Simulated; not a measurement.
# What other settings do to the phonons of CeS (Fm-3m)

Aim: a phonon run on CeS (Fm-3m) at the usual settings, then tests of other inputs against it.

Program: an electronic-structure code. Level of theory: DFT LDA+U, scalar-relativistic, plane waves, PAW. Results are calculated unless marked as measured.

### 1. Set-up

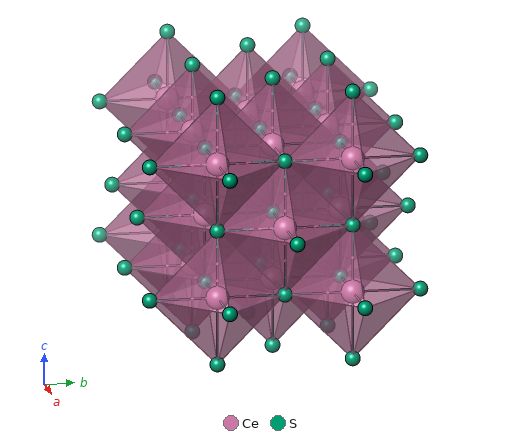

The starting structure, seen slightly off an axis (cerium pink, sulfur teal). 2×1×1 cells are drawn. This picture shows the conventional cell, with its axes. Some periodic images of atoms are drawn too.

Structure file:

```cif
data_structure
_symmetry_space_group_name_H-M 'P 1'
_symmetry_Int_Tables_number 1
_cell_length_a 3.9146
_cell_length_b 3.9146
_cell_length_c 3.9146
_cell_angle_alpha 60.000
_cell_angle_beta 60.000
_cell_angle_gamma 60.000
_cell_volume 42.42
loop_
_atom_site_label
_atom_site_type_symbol
_atom_site_fract_x
_atom_site_fract_y
_atom_site_fract_z
_atom_site_occupancy
Ce1 Ce 0.00000 0.00000 0.00000 1
S2 S 0.50000 0.50000 0.50000 1
```

### 2. Linear response at the zone centre

The cell comes from relaxations at this level that are not shown. The zone centre comes first: it holds the modes that light can see, as far as symmetry allows. No field response is asked, since the mesh shows no gap.

Input file input.yaml:

```yaml
crystal:
  lattice:
    - [0.0, 2.7680615378, 2.7680615378]
    - [2.7680615378, 0.0, 2.7680615378]
    - [2.7680615378, 2.7680615378, 0.0]
  atoms:
    - { symbol: Ce, position: [0.0, 0.0, 0.0] }
    - { symbol: S, position: [0.5, 0.5, 0.5] }
kpoints:
  mp_grid: { grid: [16, 16, 16] }
hamiltonian:
  xc: lda
  hubbard: { sites: [{ species: Ce, l: f, u_eff: 5.0 }] }
scf:
  occupations: { method: methfessel_paxton, width: 0.2 }
  convergence: { dr2_threshold: 1.0e-10 }
output:
  eigenvalues: true
phonons:
  method: dfpt
```

On the command line:

```
$ dft run input.yaml --threads 4 --pin off --max-ram 14336MiB --backend cpu --events-out ev --progress --plain --runs-dir out
```

Numbers of over 12 decimals in the logs are rounded to 6 here.

What it wrote:

```text
Ce: projections on atomic orbitals take those of the free atom [Kr 4d10] 4f1 5s2 5p6 5d1 6s2, of charge +0.00 (hamiltonian.pseudopotentials.projection_atoms); the dataset's partial waves leave at most 1.4e-5 of an orbital's norm unspanned inside its sphere
S: projections on atomic orbitals take those of the free atom [Ne] 3s2 3p4, of charge +0.00 (hamiltonian.pseudopotentials.projection_atoms); the dataset's partial waves leave at most 1.6e-7 of an orbital's norm unspanned inside its sphere
band count auto-derived: 19, from the close of a first SCF at 13 (N_el = 18.0; filled up to band 9; 13 by the electrons, moments and atoms)
Engine: dft, aarch64-unknown-linux-gnu
Pseudopotentials: kind: paw
Pseudopotential: Ce, paw, valence charge 12, recommended cutoff 420 eV (normal), Ce.paw
Pseudopotential: S, paw, valence charge 6, recommended cutoff 420 eV (normal), S.paw
Functional definition: SPW92
  exchange = slater_x
  correlation = pw_c
Crystal: 2 atoms, lattice volume = 42.419 Å³
Basis set: ecut = 420 eV, 869 PW (Γ), exchange–correlation on 54×54×54 points (8 copies of the dense FFT grid, shifted against one another)
Bands: 13, of which v1, the nominal top of the filled ones, is band 9 counted from 1 (8 counted from 0)
Symmetry: 48 space group operations
k-points: 349 of 4096 (irreducible under 8 space group operations, time reversal used)
Non-local potential: Ce, projectors of the file, l = 0: 3, l = 1: 2, l = 2: 2, l = 3: 3
Non-local potential: S, projectors of the file, l = 0: 2, l = 1: 2, l = 2: 2
PAW form: soft (Blöchl's): semilocal exchange-correlation on the pseudo side does not see the compensation charge
PAW frozen core: Ce, regenerated for the run's functional, and the local potential with it (the file was generated under x = pbe(κ = 0.804, μ = 0.219515), c = pbe(β = 0.066725))
PAW frozen core: S, regenerated for the run's functional, and the local potential with it (the file was generated under x = pbe(κ = 0.804, μ = 0.219515), c = pbe(β = 0.066725))
PAW one-centre angular grid: Ce, 590 points (default); XC on 64 Gauss nodes
PAW one-centre angular grid: S, 110 points (default); XC on 64 Gauss nodes
Initial density: superposition of atomic densities (chi_scale 0.1, normalization cell, long waves kept (reshape's long-wave potential 0.00 eV rms))
Initial wavefunctions: pseudopotential atomic-orbital guess
Functional: x = slater, c = lda
SCF iter   1: F=—  HF=-7272.837458 eV  |F-HF|=—  |Δ(HF+E_count)|=         —  Δρ=2.01e-1  dr2=9.71e0  ethr=3.10e-3  ⟨swp⟩=4.9  Hψ=25312  notcnv=0
preconditioner: auto → Kerker (q_TF=auto, 2.365 Å⁻¹)  [metal: Δε(μ)=0.010 eV  Ē_g=13.594 eV  σ=0.200 eV  W_gap=0.04  n_scr=14 (ndim 8)  ℏωp=22.8 eV  f_vac=0.002  D(μ)=1.12/eV (n_scr^D=8)]
SCF iter   2: F=—  HF=-7269.180830 eV  |F-HF|=—  |Δ(HF+E_count)|=    3.66e0  S|Δr|=    0.00e0  Δρ=7.96e-2  dr2=9.17e-1  ethr=3.10e-3  ⟨swp⟩=7.1  Hψ=19936  notcnv=0  defer=62
SCF iter   3: F=—  HF=-7269.188938 eV  |F-HF|=—  |Δ(HF+E_count)|=   8.11e-3  S|Δr|=    0.00e0  Δρ=7.29e-2  dr2=2.27e0  ethr=3.10e-3  ⟨swp⟩=4.7  Hψ=15675  notcnv=5  defer=15  recentre
SCF iter   4: F=—  HF=-7270.910826 eV  |F-HF|=—  |Δ(HF+E_count)|=    1.72e0  S|Δr|=    0.00e0  Δρ=1.26e-1  dr2=6.11e0  ethr=3.10e-3  ⟨swp⟩=3.5  Hψ=17709  notcnv=0
SCF iter   5: F=—  HF=-7269.154504 eV  |F-HF|=—  |Δ(HF+E_count)|=    1.76e0  S|Δr|=    0.00e0  Δρ=4.37e-2  dr2=7.79e-1  ethr=3.10e-3  ⟨swp⟩=4.8  Hψ=15956  notcnv=0  defer=10
SCF iter   6: F=—  HF=-7269.020987 eV  |F-HF|=—  |Δ(HF+E_count)|=   1.34e-1  S|Δr|=    0.00e0  Δρ=1.66e-2  dr2=1.08e-1  ethr=3.10e-3  ⟨swp⟩=5.2  Hψ=12842  notcnv=0  defer=15
SCF iter   7: F=—  HF=-7269.033257 eV  |F-HF|=—  |Δ(HF+E_count)|=   1.23e-2  S|Δr|=    0.00e0  Δρ=2.20e-2  dr2=1.93e-1  ethr=6.02e-4  ⟨swp⟩=1.2  Hψ=5854  notcnv=0
SCF iter   8: F=—  HF=-7269.009124 eV  |F-HF|=—  |Δ(HF+E_count)|=   2.41e-2  S|Δr|=    0.00e0  Δρ=4.16e-4  dr2=7.29e-5  ethr=6.02e-4  ⟨swp⟩=2.6  Hψ=8224  notcnv=0
SCF iter   9: F=—  HF=-7269.009207 eV  |F-HF|=—  |Δ(HF+E_count)|=   8.32e-5  S|Δr|=    0.00e0  Δρ=1.18e-3  dr2=5.25e-4  ethr=4.05e-7  ⟨swp⟩=5.2  Hψ=13099  notcnv=0
SCF iter  10: F=—  HF=-7269.009230 eV  |F-HF|=—  |Δ(HF+E_count)|=   2.30e-5  S|Δr|=    0.00e0  Δρ=8.57e-4  dr2=2.96e-4  ethr=4.05e-7  ⟨swp⟩=3.8  Hψ=11246  notcnv=0
[...]
SCF iter  15: F=—  HF=-7269.009189 eV  |F-HF|=—  |Δ(HF+E_count)|=   1.09e-7  S|Δr|=    0.00e0  Δρ=1.43e-6  dr2=6.69e-10  ethr=4.26e-12  ⟨swp⟩=7.5  Hψ=13740  notcnv=0
SCF iter  16: F=—  HF=-7269.009189 eV  |F-HF|=—  |Δ(HF+E_count)|=   1.37e-9  S|Δr|=    0.00e0  Δρ=2.15e-6  dr2=9.03e-10  ethr=3.71e-12  ⟨swp⟩=5.7  Hψ=12376  notcnv=3
SCF iter  17: F=-7269.009189 eV  HF=-7269.009189 eV  |F-HF|=1.18e-11  |Δ(HF+E_count)|=   3.84e-8  S|Δr|=    0.00e0  Δρ=3.60e-7  dr2=3.21e-11  ethr=1.00e-12  ⟨swp⟩=1.7  Hψ=18402  notcnv=0
SCF 1, on 13 bands, converged in 17 iterations: F = -7269.009189 eV; the run's SCF on all bands comes behind
  greatest PAW one-centre occupation: 0.986 electrons in one spin orbital (limit 2), on the Ce atom at site 0 (counted from 0), in its partial waves of l = 0
Bands: 19, of which v1, the nominal top of the filled ones, is band 9 counted from 1 (8 counted from 0)
Initial density: handed on by an earlier stage of this run
iter 1 solved again at ethr=1.88e-6 eV; its pass at ethr=3.10e-3 eV (dr2=3.39e-4 eV) is discarded
SCF iter   1: F=—  HF=-7269.009180 eV  |F-HF|=—  |Δ(HF+E_count)|=         —  Δρ=5.94e-6  dr2=1.30e-8  ethr=1.88e-6  ⟨swp⟩=2.1  Hψ=112322  notcnv=0
automatic band count: the SCF goes on with 29 bands, as 19 were too few: they end inside the smearing window of the response
eigensolver tolerance schedule: the retry pair's looser diagonalisation over-reported the residual by 25964.10 of it (diagonalisation noise at an unbounded share of the residual, at the tolerance the schedule requests for it); recorded, not acted on — ethr = c·dr2/N_el stays at c = 1.0e-1
preconditioner: auto → Kerker (q_TF=auto, 2.365 Å⁻¹)  [metal: Δε(μ)=0.007 eV  Ē_g=17.041 eV  σ=0.200 eV  W_gap=0.03  n_scr=14 (ndim 8)  ℏωp=22.8 eV  f_vac=0.004  D(μ)=2.80/eV (n_scr^D=26)]
SCF iter   2: F=—  HF=-7269.009182 eV  |F-HF|=—  |Δ(HF+E_count)|=   1.57e-6  S|Δr|=    0.00e0  Δρ=7.54e-6  dr2=2.10e-8  ethr=7.25e-11  ⟨swp⟩=3.0  Hψ=16197  notcnv=0
SCF iter   3: F=—  HF=-7269.009182 eV  |F-HF|=—  |Δ(HF+E_count)|=   5.52e-9  S|Δr|=    0.00e0  Δρ=3.17e-6  dr2=3.49e-9  ethr=7.25e-11  ⟨swp⟩=2.4  Hψ=14548  notcnv=0
SCF iter   4: F=—  HF=-7269.009182 eV  |F-HF|=—  |Δ(HF+E_count)|=   8.83e-9  S|Δr|=    0.00e0  Δρ=1.06e-6  dr2=4.02e-10  ethr=1.94e-11  ⟨swp⟩=1.0  Hψ=10121  notcnv=0
SCF iter   5: F=—  HF=-7269.009182 eV  |F-HF|=—  |Δ(HF+E_count)|=  3.27e-10  S|Δr|=    0.00e0  Δρ=6.17e-7  dr2=1.28e-10  ethr=2.23e-12  ⟨swp⟩=1.0  Hψ=10121  notcnv=0
SCF iter   6: F=-7269.009182 eV  HF=-7269.009182 eV  |F-HF|=1.82e-12  |Δ(HF+E_count)|=  5.46e-12  S|Δr|=    0.00e0  Δρ=7.20e-8  dr2=2.15e-12  ethr=1.00e-12  ⟨swp⟩=6.6  Hψ=32260  notcnv=0
SCF 2 converged in 6 iterations: F = -7269.009182 eV  dr2 = 2.15e-12
DFPT response loops at Γ: preconditioner auto → Kerker (q_TF=auto, 2.365 Å⁻¹) (partly filled bands, converged f_vac=0.004); β = 1.00, the filter's whole step (`scf.mixing.beta` (0.50) is not read by the response loops under this deck's `scf.mixing.preconditioner`; to damp them name `kerker` or `kerker_dos`, under which they read `scf.mixing.beta`, and type it under 1.00, their step now; both keys bind the ground state too); Broyden in place of MSR1
SCF converged after 23 iterations (17 of them on 13 bands)
Stability not checked: this state was not tested for a lower state beside it, because cold or Methfessel-Paxton smearing, or corrected tetrahedra, fill the levels in a way that the test cannot read (fill_not_monotonic; see scf.lower_state_search)
Free energy (F): -7269.009182 eV
Harris-Foulkes:  -7269.009182 eV  (|F-HF|=1.82e-12)
Internal energy: -7269.038150 eV  (E = F + TS)
E sigma→0 (E₀):  -7269.016424 eV
Entropy (-TS):   0.028968 eV (14.484 meV/atom)
Fermi energy:    14.292237 eV
--- Per-component energies (eV) ---
  E_band       = 15.827167
  E_kinetic    = 495.654832
  E_local      = -403.180178  (includes V_loc(G=0)·N_el)
  E_nonlocal   = -27.880588
  E_hartree    = 131.544047
  E_xc         = -326.420898
  E_vxc        = -345.966838  (∫ρ·V_xc dr)
  E_hubbard    = 1.991167  (on-site DFT+U / exact-exchange correction)
  E_vhub       = 1.802456  (the Hubbard potential's part of the band-sum identity)
  E_paw        = -5863.971464  (= ΣΔE_a)
  E_vpaw       = 32.309416  (= ΣTr[D̂ρ^β])
  E_aug_tail   = 0.000002  (compensation charges beyond the density's cutoff)
  E_ewald      = -1277.363617
  E_core_change = 0.588548  (= ΣΔE_core)
  E_smearing   = 0.028968  (= −TS)
  E_closure    = -0.000000  (closes the sum)
  Σ components = -7269.009182   (vs F -7269.009182, Δ=0.00e0)
--- Band table (eV; the first three rows and the last of 349) ---
  k-point 0: bands = [... 5 lower, 10.8702, 10.8702, 10.8702, 13.8666, 13.8666, 13.8666, 14.6193, 14.8914, ... 16 higher]
  k-point 1: bands = [... 5 lower, 10.6989, 10.7470, 10.7470, 13.8374, 13.9283, 13.9283, 14.6699, 14.8092, ... 16 higher]
  k-point 2: bands = [... 5 lower, 10.2593, 10.4389, 10.4389, 13.8019, 14.0951, 14.0951, 14.7448, 14.7448, ... 16 higher]
  k-point 348: bands = [... 5 lower, 9.0391, 10.2631, 10.2631, 14.0688, 14.0688, 14.6065, 14.8047, 14.8047, ... 16 higher]
Occupation matrices written to <dir>
--- Phonons (Γ-DFPT): 2 representative perturbations + reference, on 349 of 4096 k-points (Σ response iterations 20) ---
  k mesh reduced under 8 symmetry operations, with k and −k counted as one. Each operation leaves every solved perturbation unchanged. A smaller set is not considered because the run has a Hubbard term
  ASR residual: 3.544e-5 → 0.000e0 eV/Å²; symmetrization residual: 4.388e-9 eV/Å²
  ASR residual per site (eV/Å²): 3.54e-5 9.63e-6
  Γ frequencies (cm⁻¹): 0.00 0.00 0.00 296.96 296.96 296.96
  non-analytic LO–TO correction: not included (Born effective charges unavailable; polar crystals: no LO–TO splitting at Γ)
```

Run time: 53 s. Hardware: 4 threads of Arm Neoverse V2, shared host; peak memory 1.3 GiB.

This run has no spin polarisation, although Ce can carry a moment.

Numbers from this step:

- volume per atom: 21.21 Å³
- gap on the k-mesh: 0 eV
- sum-rule residual before enforcement: 3.54e-5 eV/Å²
- point group: m-3m
- highest optical mode at the zone centre (no LO-TO term): 297.0 cm⁻¹
- lowest optical zone-centre mode: 297.0 cm⁻¹

Patterns of degenerate modes are one choice out of their space. Modes at Γ, with each element's share of the kinetic energy:

```csv
mode,frequency (cm⁻¹),symmetry,Ce %,S %
1,0.0,acoustic,81,19
2,0.0,acoustic,81,19
3,0.0,acoustic,81,19
4,297.0,T1u,19,81
5,297.0,T1u,19,81
6,297.0,T1u,19,81
```

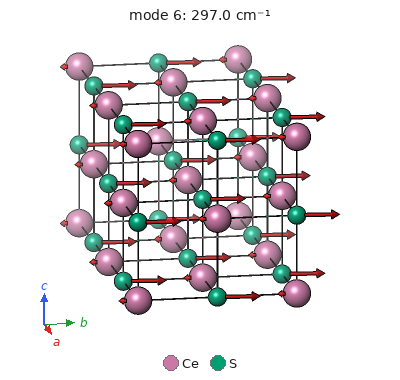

Displacement patterns of mode 6 at Γ; arrows are exaggerated. 2×1×1 conventional cells are drawn. Some periodic images of atoms are drawn too.

Before it was imposed, the acoustic sum rule was missed by 3.5e-5 eV/Å². Small misses are needed for a sound result but don't prove that mesh and cutoff are converged. The lowest optical mode is real, 297 cm⁻¹.

### 3. Response at finite wavevector

Stability and thermal properties need the whole zone. Linear response on a 4×4×4 q mesh gives force constants as far as a supercell of that size would.

Edit input.yaml of step 2 so:

```diff
@@ -20 +20,8 @@
   method: dfpt
+  qmesh: [4, 4, 4]
+  temperatures: { t_max: 1000, t_step: 50 }
+  qpath:
+    path:
+      - [[0.0, 0.0, 0.0], [0.5, 0.0, 0.5], [0.625, 0.25, 0.625]]
+      - [[0.375, 0.375, 0.75], [0.0, 0.0, 0.0], [0.5, 0.5, 0.5], [0.5, 0.25, 0.75], [0.5, 0.0, 0.5]]
+    npoints: 10
```

What it wrote:

```text
[...]
Crystal: 2 atoms, lattice volume = 42.419 Å³
Basis set: ecut = 420 eV, 869 PW (Γ), exchange–correlation on 54×54×54 points (8 copies of the dense FFT grid, shifted against one another)
Bands: 13, of which v1, the nominal top of the filled ones, is band 9 counted from 1 (8 counted from 0)
Symmetry: 48 space group operations
k-points: 349 of 4096 (irreducible under 8 space group operations, time reversal used)
[...]
SCF iter   1: F=—  HF=-7272.837458 eV  |F-HF|=—  |Δ(HF+E_count)|=         —  Δρ=2.01e-1  dr2=9.71e0  ethr=3.10e-3  ⟨swp⟩=4.9  Hψ=25312  notcnv=0
[...]
SCF iter  17: F=-7269.009189 eV  HF=-7269.009189 eV  |F-HF|=1.18e-11  |Δ(HF+E_count)|=   3.84e-8  S|Δr|=    0.00e0  Δρ=3.60e-7  dr2=3.21e-11  ethr=1.00e-12  ⟨swp⟩=1.7  Hψ=18402  notcnv=0
SCF 1, on 13 bands, converged in 17 iterations: F = -7269.009189 eV; the run's SCF on all bands comes behind
[...]
Bands: 19, of which v1, the nominal top of the filled ones, is band 9 counted from 1 (8 counted from 0)
[...]
SCF iter   6: F=-7269.009182 eV  HF=-7269.009182 eV  |F-HF|=1.82e-12  |Δ(HF+E_count)|=  5.46e-12  S|Δr|=    0.00e0  Δρ=7.20e-8  dr2=2.15e-12  ethr=1.00e-12  ⟨swp⟩=6.6  Hψ=32260  notcnv=0
SCF 2 converged in 6 iterations: F = -7269.009182 eV  dr2 = 2.15e-12
k-points: 145 of 4096
[...]
SCF iter   5: F=-7269.009189 eV  HF=-7269.009189 eV  |F-HF|=2.09e-11  |Δ(HF+E_count)|=  1.14e-10  S|Δr|=    0.00e0  Δρ=3.61e-7  dr2=3.56e-11  ethr=1.00e-12  ⟨swp⟩=3.0  Hψ=4684  notcnv=0
SCF 3, on 13 bands, converged in 5 iterations: F = -7269.009189 eV; the run's SCF on all bands comes behind
[...]
SCF iter   5: F=-7269.009182 eV  HF=-7269.009182 eV  |F-HF|=3.27e-11  |Δ(HF+E_count)|=  1.27e-11  S|Δr|=    0.00e0  Δρ=4.31e-7  dr2=6.43e-11  ethr=1.00e-12  ⟨swp⟩=3.3  Hψ=6400  notcnv=0
SCF 4 converged in 5 iterations: F = -7269.009182 eV  dr2 = 6.43e-11
phonons: the bands overlap, so this run is a metal and interpolates without the dipole-dipole term. If the crystal is really an insulator or semiconductor, its LO-TO splitting is missing
[...]
NSCF: frozen V_eff on 145 k-points
[...]
DFPT response loops at q = (0, 0, 0.25) (fractional): preconditioner auto → Kerker (q_TF=auto, 2.365 Å⁻¹) (partly filled bands, converged f_vac=0.004); β = 1.00, the filter's whole step (`scf.mixing.beta` (0.50) is not read by the response loops under this deck's `scf.mixing.preconditioner`; to damp them name `kerker` or `kerker_dos`, under which they read `scf.mixing.beta`, and type it under 1.00, their step now; both keys bind the ground state too); Anderson in place of MSR1; while a model of the screening serves, it and β = 1 on shorter waves in the place of filter and β
[...]
SCF converged after 23 iterations (17 of them on 13 bands)
[...]
Free energy (F): -7269.009182 eV
[...]
Internal energy: -7269.038150 eV  (E = F + TS)
E sigma→0 (E₀):  -7269.016424 eV
Entropy (-TS):   0.028968 eV (14.484 meV/atom)
Fermi energy:    14.292237 eV
[...]
--- Band table (eV; the first three rows and the last of 349) ---
  k-point 0: bands = [... 5 lower, 10.8702, 10.8702, 10.8702, 13.8666, 13.8666, 13.8666, 14.6193, 14.8914, ... 16 higher]
  k-point 1: bands = [... 5 lower, 10.6989, 10.7470, 10.7470, 13.8374, 13.9283, 13.9283, 14.6699, 14.8092, ... 16 higher]
  k-point 2: bands = [... 5 lower, 10.2593, 10.4389, 10.4389, 13.8019, 14.0951, 14.0951, 14.7448, 14.7448, ... 16 higher]
  k-point 348: bands = [... 5 lower, 9.0391, 10.2631, 10.2631, 14.0688, 14.0688, 14.6065, 14.8047, 14.8047, ... 16 higher]
Occupation matrices written to <dir>
[...]
ASR residual: 3.544e-5 → 0.000e0 eV/Å²; symmetrization residual: 4.388e-9 eV/Å²
  ASR residual per site (eV/Å²): 3.54e-5 9.63e-6
  Γ frequencies (cm⁻¹): 0.00 0.00 0.00 296.96 296.96 296.96
--- Phonons (arbitrary-q DFPT): 8 irreducible q on the 4×4×4 mesh ---
  q = [0.0000, 0.0000, 0.0000] (star 1, of the zone-centre solve; hermiticity 1.04e-9, symmetrization 5.02e-14): 0.00 0.00 0.00 296.96 296.96 296.96
  q = [0.0000, 0.0000, 0.2500] (star 8, 2 solved perturbations in 2176 linear systems a pass and spin channel, the states on 816 of 4096 k-point pairs; hermiticity 5.94e-10, symmetrization 3.93e-13): 90.13 90.13 105.29 305.99 312.68 312.68
[...]
sum rule: each row above includes the acoustic sum rule's correction from the zone centre's row sums; it moved no ω² by more than (0.29 cm⁻¹)²
  mesh force constants: q→R imaginary residual 4.91e-18; ASR residual 3.544e-5 → 0.000e0 eV/Å²; symmetrization residual 1.421e-14 eV/Å²
  interpolated dispersion: 62 rows × 6 modes
  density of states and harmonic sums: on the 20×20×20 q-mesh, interpolated from the force constants of a 4×4×4 supercell (no non-analytic term)
  largest difference from the sums on the solved wave vectors: F 1.19e-2 eV, S 1.59e-5 and C_V 4.01e-6 eV/K
  zero-point energy: 0.077872 eV/cell   skipped modes (ω ≤ 0): 3   left out of the sums: 6.25e-5 of the cell's modes: C_V's classical limit lies that fraction below 3 k_B per atom; for a crystal, a wire or a layer, F and S can be off by more, and a phonons.interpolated_qmesh denser along its periods is the remedy for the sampling
```

Wall time 21 min (4 threads); peak memory 11 GiB.

Numbers from this step:

```
lowest frequency on the path                               : 0 cm⁻¹
highest frequency on the path or at a solved wavevector    : 338.9 cm⁻¹
mean frequency                                             : 209.4 cm⁻¹
Debye temperature (second moment)                          : 435 K
logarithmic mean frequency                                 : 179.4 cm⁻¹
lowest mode on the q mesh (acoustic modes at Γ apart)      : 59.46 cm⁻¹
zero-point energy per atom                                 : 38.94 meV
heat capacity at 300 K                                     : 22.56 J/(mol atoms K)
vibrational entropy at 300 K                               : 29.94 J/(mol atoms K)
edges of the widest gap between branches, on path and mesh : 134.9, 292 cm⁻¹
```

Frequencies (cm⁻¹) solved at each irreducible wavevector; negative means imaginary. Frequencies by wavevector, by row:

```csv
q in reciprocal lattice units,star,mode 1,mode 2,mode 3,mode 4,mode 5,mode 6
0 0 0,1,0,0,0,297,297,297
0 0 0.25,8,90.1,90.1,105.3,306,312.7,312.7
0 0 -0.5,4,126.4,126.4,134.9,309.3,324.4,324.4
0 0.25 0.25,6,59.5,59.5,128.8,294,294,335.3
0 0.25 -0.5,24,108.2,110.9,116.8,304.4,314.6,332.8
0 0.25 -0.25,12,79.6,124.1,131,293.8,324.1,330.1
0 -0.5 -0.5,3,89.8,89.8,97.1,292.8,292.8,300.3
0.25 -0.5 -0.25,6,95.5,95.5,127,294.6,294.6,338.9
```

Symmetry leaves 8 wavevectors to solve. The lowest mode among them, the acoustic zeros apart, lies at q = (0, 0.25, 0.25) and is real, 59.5 cm⁻¹.

### 4. Test: Raman on, field off

The change under test: Raman on, field off. Against the base run the input also has no q mesh and a cap on SCF iterations.

input.yaml, the sections that differ from step 3:

```yaml
scf:
  occupations: { method: methfessel_paxton, width: 0.2 }
  convergence: { dr2_threshold: 1.0e-10 }
  max_iter: 60
phonons:
  method: dfpt
  raman: true
  dielectric: false
# crystal, kpoints, hamiltonian, output: as in step 3
```

What it wrote:

```text
Error: invalid value for `phonons.raman`: set without dielectric: true under method: dfpt — Raman tensors are formed of the response to a field; remove raman, or set dielectric: true
```

Elapsed: 0.02 s, on 4 threads; peak memory 0.031 GiB.

The input was rejected at the start.

The program's message: “Error: invalid value for `phonons.raman`: set without dielectric: true under method: dfpt — Raman tensors are formed of the response to a field; remove raman, or set dielectric: true”

The fault put into the input: Raman tensors without the field response.

[end of part 1 of 2]

[Logs are printed without paths, hosts, clocks, repeated set-up lines and the standing remarks that a program may print on its own settings, such as how far it seeks lower states.]

[Hosts, paths, dates, database ids (printed as entryN), source tags and the programs' standing remarks are cut or masked in the printed files.]
